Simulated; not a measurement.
# Structure of MnCoGe

MnCoGe in the hexagonal space group P6₃/mmc, with a = 4.026 Å and c = 5.033 Å. The picture shows the structure after relaxing cell and atoms with PBEsol.

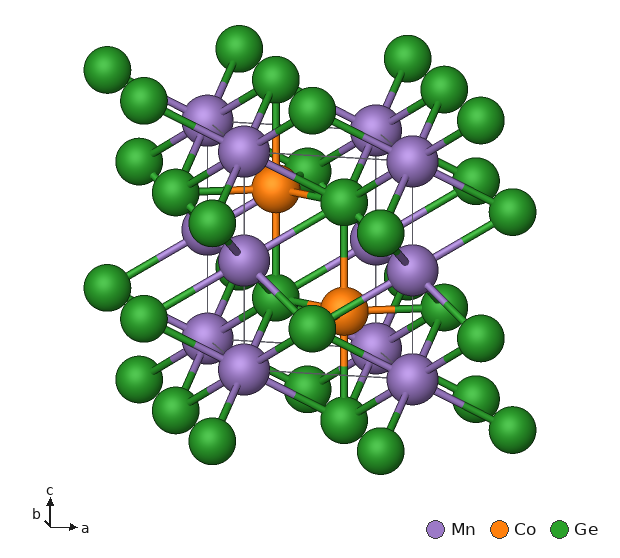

Atoms beyond the cell are drawn where they complete the neighbours of those inside.

## Read from the plot

1. By how many Ge atoms is Mn surrounded, and in which shape?
2. How many Ge atoms surround each Co, and how are they arranged?

## Answers

1. Six Ge, at the corners of a distorted octahedron, 2.64 Å away.
2. Five Ge, at the corners of a distorted trigonal bipyramid, three at 2.32 Å and two at 2.52 Å.

Cost of the run (cell relaxation, PBEsol, spin-polarised, MnCoGe, 6 atoms, k-mesh 9×9×6, cutoff 1306.1 eV): 4.2 min of wall time on 4 threads of Arm Neoverse V1, shared host.
